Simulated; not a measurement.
# CdSe: the dielectric function

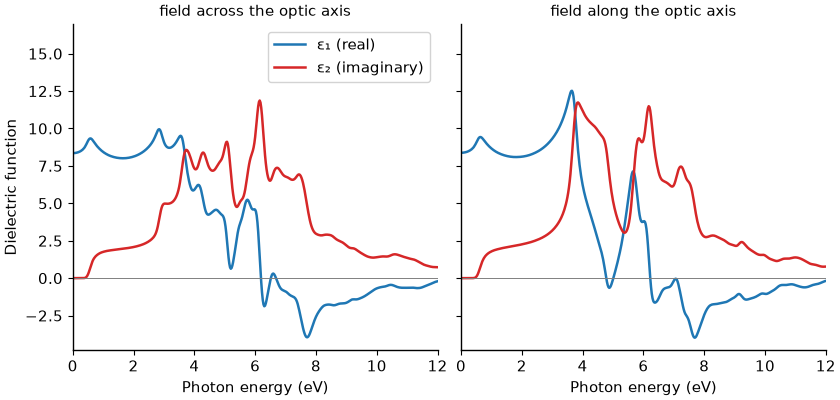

Cadmoselite (CdSe), hexagonal, space group P6₃mc (No. 186), a = 4.302 Å and c = 7.021 Å. The run used PBEsol, from independent transitions between the bands, on a mesh of 9 × 9 × 5 k-points with the bands interpolated in between, with Gaussian lines of 0.17 eV full width.

With the ions held still, the dielectric constant at zero frequency is 8.35 with the field across the optic axis; its root, 2.89, is the refractive index between the lattice vibrations and the gap. ε₂ is largest at 6.2 eV, where it reaches 11.9, with further clear peaks at 3.7, 4.3 and 5.1 eV. ε₁ first turns negative at 6.2 eV. With the field along the optic axis, ε₁ starts from 8.38 (an index of 2.89). ε₂ is largest at 3.9 eV (11.7) and almost as large at 6.2 eV, with a further clear peak at 7.2 eV. ε₁ first turns negative at 4.8 eV. The smallest vertical gap is 0.54 eV; what little ε₂ shows below it comes from the line width.

Excitons are missing, so measured absorption is stronger near its onset. Local fields are left out too. Since PBEsol tends to underestimate gaps, a measured spectrum probably starts at higher energy, and what the run absorbs below the true gap is an error of the functional.

Values given without a source come from calculations.

Measured cost: 93 s on 4 threads of Arm Neoverse V1, shared host (SCF, optical response and bands, PBEsol, CdSe, 4 atoms, k-mesh 6×6×3, cutoff 420 eV, dense mesh 9×9×5).
